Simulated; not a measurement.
# C_Si in SiC (F-43m), charge +2, part 2 of 2

One charge state (+2) of a antisite in SiC (F-43m), run in a cell of 54 host atoms with 1 Si taken out and 1 C put in.

Plane-wave PAW DFT, r2SCAN; relaxation and single points of a defect supercell at fixed charge in a uniform background.

So far: The starting structure; Relaxation, r2SCAN.

**2. Relaxation, r2SCAN (continued)**

Level of this step: plane-wave PAW DFT, r2SCAN; relaxation of all atoms of a defect supercell at fixed charge in a uniform background.

Relaxation path:

```csv
step,energy less that of the first step (eV),largest force component (eV/Å)
1,0.0000,2.2328
2,-1.7648,1.2125
3,-2.4340,0.0819
4,-2.4369,0.0221
5,-2.4370,0.0152
```

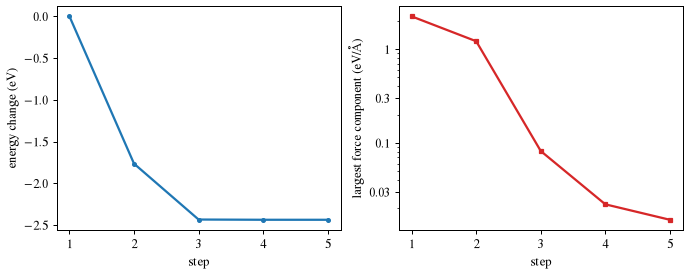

Energy and largest force along the relaxation.

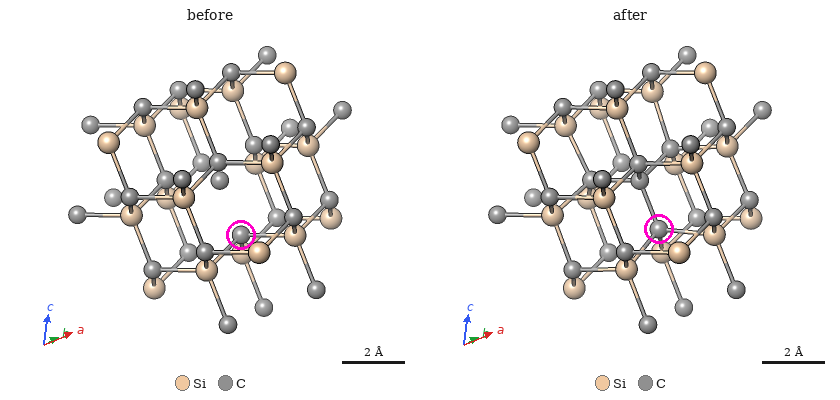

Before and after: the atoms that start within 5 Å of the centre. C34, which moves most, is ringed if it is among them.

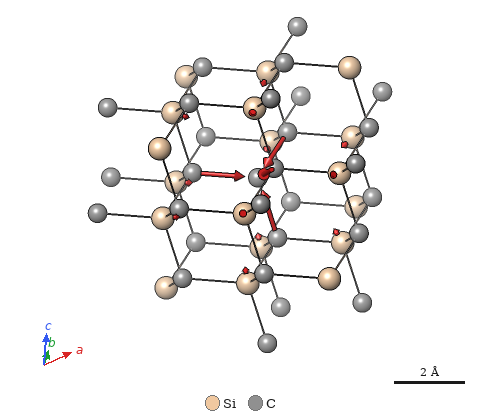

Displacements in the relaxation from the typed sites near the centre, exaggerated, the mean shift taken out; the longest in the cell stands for 0.20 Å.

The atoms that moved most (Å, from the sites as typed, ahead of the random displacement, the mean shift of all atoms taken out):

```csv
atom,dx,dy,dz,length
C34,0.114,0.114,-0.113,0.197
C18,-0.113,0.114,0.114,0.196
C30,0.114,-0.113,0.114,0.196
C36,-0.112,-0.112,-0.112,0.194
Si31,-0.024,-0.024,-0.013,0.036
Si53,-0.013,-0.024,-0.024,0.036
Si23,-0.024,-0.013,-0.023,0.036
Si51,0.023,0.013,-0.023,0.035
```

The largest force component ends at 0.0152 eV/Å, within the tolerance of 0.02 eV/Å. The energy fell by 2.44 eV, counted from the randomly displaced start.

Neighbours of C35 at the end:

```csv
atom,distance (Å)
C18,1.689
C30,1.689
C34,1.690
C36,1.694
Si17,3.048
Si29,3.048
Si33,3.048
Si13,3.048
Si25,3.048
Si5,3.048
Si21,3.049
Si31,3.049
Si47,3.049
Si51,3.049
Si23,3.049
Si53,3.049
```

Among the atoms that came to bonding distance: C18–C35 1.69 Å (from 1.89); C30–C35 1.69 Å (from 1.89); C34–C35 1.69 Å (from 1.89).

**3. Single point on the relaxed structure**

This run also reports how far each state near the gap is spread, and the spin density at the nuclei.

Input file qp2_M2.point/input.yaml:

```yaml
crystal:
  checkpoint: "../qp2_M2.relax.run"
  host: checkpoint
total_charge: 2
basis:
  ecutwfc: 500
  xc_grid: 2
hamiltonian:
  xc: r2scan
kpoints:
  mp_grid: { grid: [2, 2, 2], shift: [0.5, 0.5, 0.5] }
magnetization:
  spin_polarized: true
  initial_magnetization: 2
  spin_locking: { lock_magnetization: hard }
scf:
  occupations: { method: fixed }
  max_iter: 60
output:
  forces: true
  eigenvalues: true
  charged_corrections:
    epsilon: 7.01
    static_epsilon: 10.34
    defect_position: [0.333333, 0.666667, 0.666667]
  eigenstates: { localisation: true }
  populations: true
  efg: {}
  band_densities: [{ bands: [v1, v1] }, { bands: [c1, c1] }]
  write_density: true
  write_potential: true
  volumetric_format: npy
checkpoint:
  read: "../qp2_M2.relax.run"
  write: "../qp2_M2.point.run"
  compress: false
  write_wavefunctions: false
  write_every: 100000
```

Run with:

```bash
$ dft run input.yaml --threads 4 --pin off --max-ram 7536MiB --backend cpu --events-out ev --progress --plain --runs-dir out
```

Numbers of over 12 decimals in the logs are rounded to 6 here.

Log:

```text
[...]
crystal.checkpoint: the structure is that of <dir>, a `relax` run, at its step 5: its result, under r2scan at a charge of 2 e; 54 atoms read, 0 with a starting moment; crystal.structure_sha256 for this input is
[...]
Crystal: 54 atoms, lattice volume = 558.130 Å³
Basis set: ecut = 500 eV, 14163 PW (Γ), exchange–correlation on 144×144×144 points (8 copies of the dense FFT grid, shifted against one another)
Bands: 162, of which v1, the nominal top of the filled ones, is band 107 counted from 1 (106 counted from 0)
Symmetry: 1 space group operations
[...]
k-points: 4 of 8 (time reversal used)
[...]
Stability of the state it starts from, as read at its close in the collinear treatment: not read, because the mixer in use, unlike msr1, does not test its closes by its own steps (another_mixer); its run was given moments
Starting moments: Σ|m| = 2 μB on 54 of 54 sites; this step starts from the density that it was given
[...]
SCF iter   1: F=—  HF=-23692.544860 eV  |F-HF|=—  |Δ(HF+E_count)|=         —  Δρ=1.27e-6 (↑1.25e-6 ↓1.27e-6)  dr2=2.25e-8  dr2_τ=1.02e-10  dr2_m=1.47e-11  M=2.000 μB ∫|m|=2.233 μB  β_m=1.20  ethr=3.33e-11  ⟨swp⟩=3.0  Hψ=3039  notcnv=0
[...]
SCF iter   2: F=-23692.544860 eV  HF=-23692.544860 eV  |F-HF|=5.19e-9  |Δ(HF+E_count)|=   3.87e-9  Δρ=9.55e-7 (↑9.51e-7 ↓9.55e-7)  dr2=1.27e-8  dr2_τ=5.78e-11  dr2_m=2.28e-12  M=2.000 μB ∫|m|=2.233 μB  ethr=1.05e-11  ⟨swp⟩=6.5  Hψ=5493  notcnv=0
SCF 1 converged in 2 iterations: F = -23692.544860 eV  dr2 = 1.27e-8
[...]
this state was not tested for a lower state beside it, because the mixer in use, unlike msr1, does not test its closes by its own steps (another_mixer; see scf.mixing.algorithm and scf.lower_state_search)
SCF converged after 2 iterations
Magnetization: 2.0000 μB (108.0000 up, 106.0000 down)
Absolute magnetization: 2.2350 μB (∫|ρ↑−ρ↓|, with the PAW one-centre terms)
[...]
Per-site moments (μB) at R_I (Å): [(0.00207521, 0.777387), (0.040881, 0.777183), (0.00224228, 0.777183), [... 51 left out ...]
Free energy (F): -23692.544860 eV
[...]
Internal energy: -23692.544860 eV  (E = F + TS)
E sigma→0 (E₀):  -23692.544860 eV
Fermi energy:    8.979792 (↑ 9.083938, ↓ 8.674566) eV
[...]
--- Forces (eV/Å), atoms counted from 1 ---
  atom   1  Si     0.00075834    -0.00008004     0.00109989
  atom   2  C     -0.00027382    -0.00026323    -0.00031354
  [... 15 atoms left out ...]
  atom  18  C      0.00504757     0.00264607     0.00006241
  [... 2 atoms left out ...]
  atom  21  Si    -0.00035573    -0.00033831     0.00193067
  [... 1 atom left out ...]
  atom  23  Si    -0.00191840     0.00036010    -0.00278743
  [... 6 atoms left out ...]
  atom  30  C      0.00576151     0.00207482    -0.00017652
  atom  31  Si    -0.00063127    -0.00063875     0.00045009
  [... 2 atoms left out ...]
  atom  34  C      0.00224798     0.00002884     0.00323971
  atom  35  C     -0.01525717    -0.00957143    -0.00405443
  atom  36  C      0.00456666     0.00554120     0.00520208
  [... 14 atoms left out ...]
  atom  51  Si    -0.00094084     0.00005947     0.00175551
  [... 1 atom left out ...]
  atom  53  Si    -0.00025044    -0.00186820    -0.00277076
  [... 1 atom left out ...]
  max |Σ_I F_I| component: 5.47e-3 eV/Å
--- PAW observables at the nuclei: V_zz in 10²¹ V/m², potentials from the cell's mean, atoms counted from 1 ---
  [... 34 lines on atoms farther from the defect left out ...]
  atom  18  C  V_zz =    +2.172428   η = 0.0743   by run symmetry: allowed
            electrostatic potential = -417.151866 V   contact ρ = 864.839217 e/Å³   contact ρ_s (e/Å³): all electrons +0.088676, valence +0.163115
  [... 4 lines on atoms farther from the defect left out ...]
  atom  21  Si V_zz =    +0.786078   η = 0.8994   by run symmetry: allowed
[...]
atom  23  Si V_zz =    +0.783034   η = 0.9686   by run symmetry: allowed
[...]
atom  30  C  V_zz =    +2.175364   η = 0.0744   by run symmetry: allowed
[...]
atom  31  Si V_zz =    +0.784111   η = 0.9628   by run symmetry: allowed
[...]
atom  34  C  V_zz =    +2.175082   η = 0.0744   by run symmetry: allowed
[...]
atom  35  C  V_zz =    +0.065021   η = 0.0798   by run symmetry: allowed
[...]
atom  36  C  V_zz =    +2.301543   η = 0.0002   by run symmetry: allowed
[...]
atom  51  Si V_zz =    +0.786657   η = 0.8968   by run symmetry: allowed
[...]
atom  53  Si V_zz =    +0.783111   η = 0.9670   by run symmetry: allowed
[...]
--- Charged-cell corrections in eV (Makov–Payne, q = +2.000 e, ε = 7.010 of the electrons, 10.340 with the ions) ---
[...]
E_corr1          = +1.441202  (monopole, q²α_M/2εL)
  F Makov-Payne    = n/a  (the rows are of the electrons' constant alone; dft place-levels tells what screens the charge)
[...]
--- Band table (eV; the first three rows and the last of 8) ---
[...]
[... further k-points left out ...]
--- Löwdin populations: 54 sites ---
  site symbol       q [e]    m [muB]
     0     Si      2.8691    -0.0081
     1      C      4.9818     0.0653
  [... 15 atoms left out ...]
    17      C      4.6716     0.1000
  [... 2 atoms left out ...]
    20     Si      2.9002    -0.0090
  [... 1 atom left out ...]
    22     Si      2.9003    -0.0097
  [... 6 atoms left out ...]
    29      C      4.6717     0.0999
    30     Si      2.9003    -0.0097
  [... 2 atoms left out ...]
    33      C      4.6717     0.1000
    34      C      3.8758    -0.0098
    35      C      4.6745     0.0978
  [... 14 atoms left out ...]
    50     Si      2.9002    -0.0090
  [... 1 atom left out ...]
    52     Si      2.9004    -0.0097
  [... 1 atom left out ...]
  spilling = 0.009616 (of n_electrons = 214.000000)
--- Band densities, each state counted as filled ---
  window                                       electrons  max residual (eV)  cut levels
  bands: [v1, v1]                    1.000000 + 1.000000             6.6e-6           2
  bands: [c1, c1]                    1.000000 + 1.000000             6.6e-6           2
```

Elapsed: 57 s, on 4 threads of Arm Neoverse V1, shared host; peak memory 2.7 GiB.

States next to the filling edge at the first k-point, on the run's own zero (eigenstates.tsv). The participation number counts the atoms that a state is spread over, of 54; bands count from 0.

```csv
spin,band,energy (eV),occupation,participation,largest share on,share
down,100,8.435,1.00,34.6,C40,0.06
down,101,8.435,1.00,34.6,C44,0.08
down,102,8.467,1.00,36.9,C34,0.04
down,103,8.578,1.00,39.6,C18,0.04
down,104,8.674,1.00,39.5,C36,0.05
down,105,8.675,1.00,39.5,C36,0.05
down,106,9.213,0.00,40.1,C36,0.04
down,107,9.214,0.00,40.1,C36,0.04
down,108,12.102,0.00,49.1,C35,0.03
down,109,12.157,0.00,49.7,Si51,0.03
down,110,12.158,0.00,49.7,Si17,0.03
up,102,8.349,1.00,37.2,C34,0.04
up,103,8.446,1.00,40.9,C18,0.04
up,104,8.554,1.00,39.8,C36,0.05
up,105,8.555,1.00,39.8,C36,0.05
up,106,9.084,1.00,40.3,C36,0.04
up,107,9.084,1.00,40.3,C36,0.04
up,108,12.080,0.00,48.8,C35,0.03
up,109,12.136,0.00,49.7,Si51,0.03
up,110,12.137,0.00,49.7,Si17,0.03
up,111,12.370,0.00,36.4,C35,0.08
up,112,12.898,0.00,50.8,Si51,0.03
```

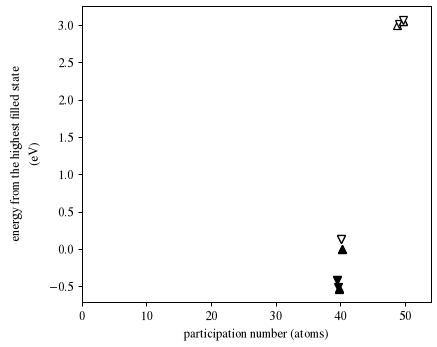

States next to the filling edge at the first k-point: energy against spread. Filled marks are occupied, open marks empty; triangles up and down are the spins.

Under r2SCAN at the first k-point of a 2×2×2 shifted mesh, the highest filled state is spin up, spread over 40 of 54 atoms, and the lowest empty one, 0.13 eV above it, is spin down, spread over 40 of 54 atoms.

Valence electrons by atom (Löwdin), nearest atoms first, with the excess over far atoms of the same element, which can also hold differences between inequivalent host sites (the log counts sites from 0):

```csv
atom,distance from the centre (Å),electrons,excess
C35,0.01,3.876,-1.095
C36,1.68,4.674,-0.297
C34,1.69,4.672,-0.299
C30,1.70,4.672,-0.299
C18,1.70,4.672,-0.300
Si53,3.04,2.900,0.028
Si23,3.04,2.900,0.028
Si51,3.04,2.900,0.028
```

The largest moments in the atoms' spheres: C16 0.06, C12 0.06, C28 0.06, C8 0.05, C4 0.05, C46 0.05 μB.

Contact couplings A = (2/3) μ0 ge μB gN μN ρs / (2S h), for each element's most abundant magnetic isotope:

```csv
atom,isotope,distance from the centre (Å),contact spin density (e/Å³),A (MHz)
Si33,29Si,3.05,-0.159,10.5
Si17,29Si,3.06,-0.159,10.5
Si29,29Si,3.06,-0.159,10.5
Si31,29Si,3.04,-0.157,10.3
Si23,29Si,3.04,-0.157,10.3
Si53,29Si,3.04,-0.157,10.3
Si21,29Si,3.04,-0.157,10.3
Si13,29Si,3.05,-0.157,10.3
Si51,29Si,3.04,-0.157,10.3
Si25,29Si,3.05,-0.157,10.3
```

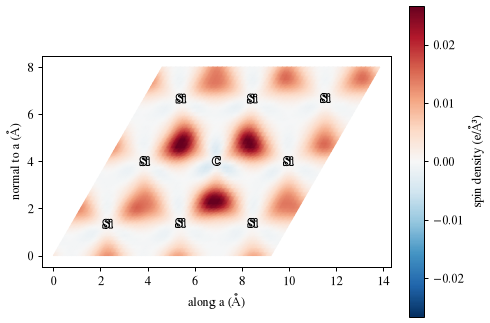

Spin density in the ac plane at fractional y = 0.667, through the centre, with atoms of Si and C within 0.45 Å of it.

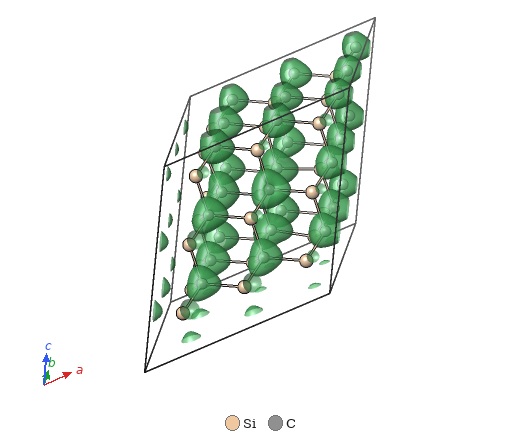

Surface of spin density = 0.014 e/Å³, which holds about 50 % of the integral of its size.

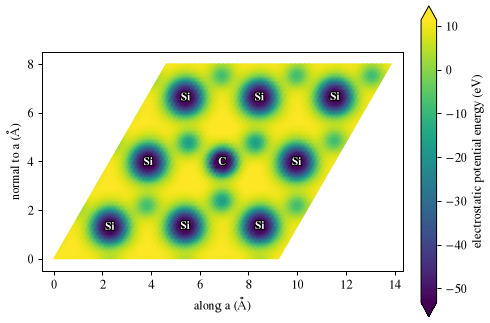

Electrostatic potential energy in the ac plane at fractional y = 0.667, through the centre, with atoms of Si and C within 0.45 Å of it. With pseudopotentials it is smooth inside the atoms' cores, unlike the true potential.

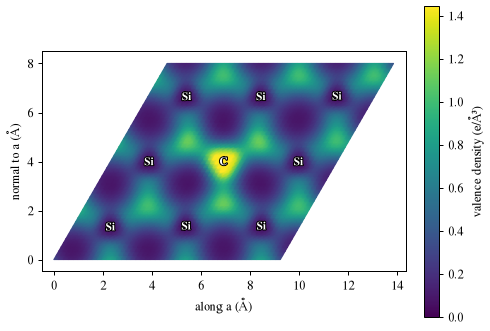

Valence density in the ac plane at fractional y = 0.667, through the centre, with atoms of Si and C within 0.45 Å of it. It is the smooth field of the valence electrons, not physical close to the nuclei.

From the caveats of place-levels on the r2SCAN run of this state at a 2×2×2 shifted mesh, each cut to its opening words:

- charge +2 (2 μB): it parts from the run at its places by a charge that spreads by about 2.8 Å along one vector (1.3 Å or more is wide), by its potential at epsilon 7.01, taken [...]
- charge +2 (2 μB): its alignment with the host at atomic sites is doubtful: the mean over the far sites moves by -0.1093 eV from their farther parts to their nearer, more than [...]
- charge +2 (2 μB): its moments are held at its close (magnetization.spin_locking), by a field of 0.036 eV a Bohr magneton, and its energy and levels are of the state that this [...]
- charge +2 (2 μB): flagged: stability check not made

**4. Results**

- charge: +2
- total moment: 2.00 μB, locked in the input
- energy over the lowest state of this charge, uncorrected: 0.13 eV
- energy gained in the first finished relaxation of this state as set up: 2.44 eV, from the randomly displaced start
- largest displacement from the ideal sites: 0.20 Å
- neighbours of C35: C 1.69, C 1.69, C 1.69, C 1.69, Si 3.05, Si 3.05, Si 3.05, Si 3.05, Si 3.05, Si 3.05, Si 3.05, Si 3.05, Si 3.05, Si 3.05 Å
- move of C35 off its site: 0.00 Å
- highest filled state at the first k-point: spin up, spread over 40 of 54 atoms
- lowest empty state at the first k-point: 0.13 eV above it, spin down, spread over 40 of 54 atoms
- largest moment in an atom's sphere: 0.06 μB on C16; 16 others come within a tenth of that

In words: At charge +2 the cell relaxes by 2.44 eV from its start (a figure that depends in part on that start) in its first finished relaxation; after the last one (r2SCAN) atoms stand up to 0.20 Å from the ideal sites; at the first k-point the highest filled state is spread over 40 of 54 atoms and the lowest empty one lies 0.13 eV above it. place-levels (r2SCAN) holds charge +2 at 0 μB (lowest) and 2 μB (0.14 eV over the lowest), and puts (+2/+1) at 0.00 eV (with band filling) (no change of the lowest state) above the valence top, with a gap of 1.71 eV. Another run of this charge, with another spin or start, lies 0.13 eV lower under r2SCAN at a 2×2×2 shifted mesh, a margin that sampling or further relaxation can turn. The energy fell by 2.437 eV from the randomly displaced start; against the sites as typed, C34 ends farthest off, by 0.20 Å, once the mean shift is taken out. Under r2SCAN the spin or a carrier reads as spread out; as far as it is, those hyperfine couplings shrink as the cell grows and aren't those of a centre alone. What this leaves open: r2SCAN makes the gap too small and tends to spread out bound carriers.

[Logs are printed without paths, hosts, clocks, repeated set-up lines and the standing remarks that a program may print on its own settings, such as how far it seeks lower states.]

[Hosts, paths, dates, database ids (printed as entryN), source tags and the programs' standing remarks are cut or masked in the printed files.]

[A defect's name tells the site on which it was built; relaxed atoms can leave that site.]

[For some hosts the program warned that the k-mesh of the response run may be too coarse for force constants and the static dielectric constant; such warnings are not shown here.]
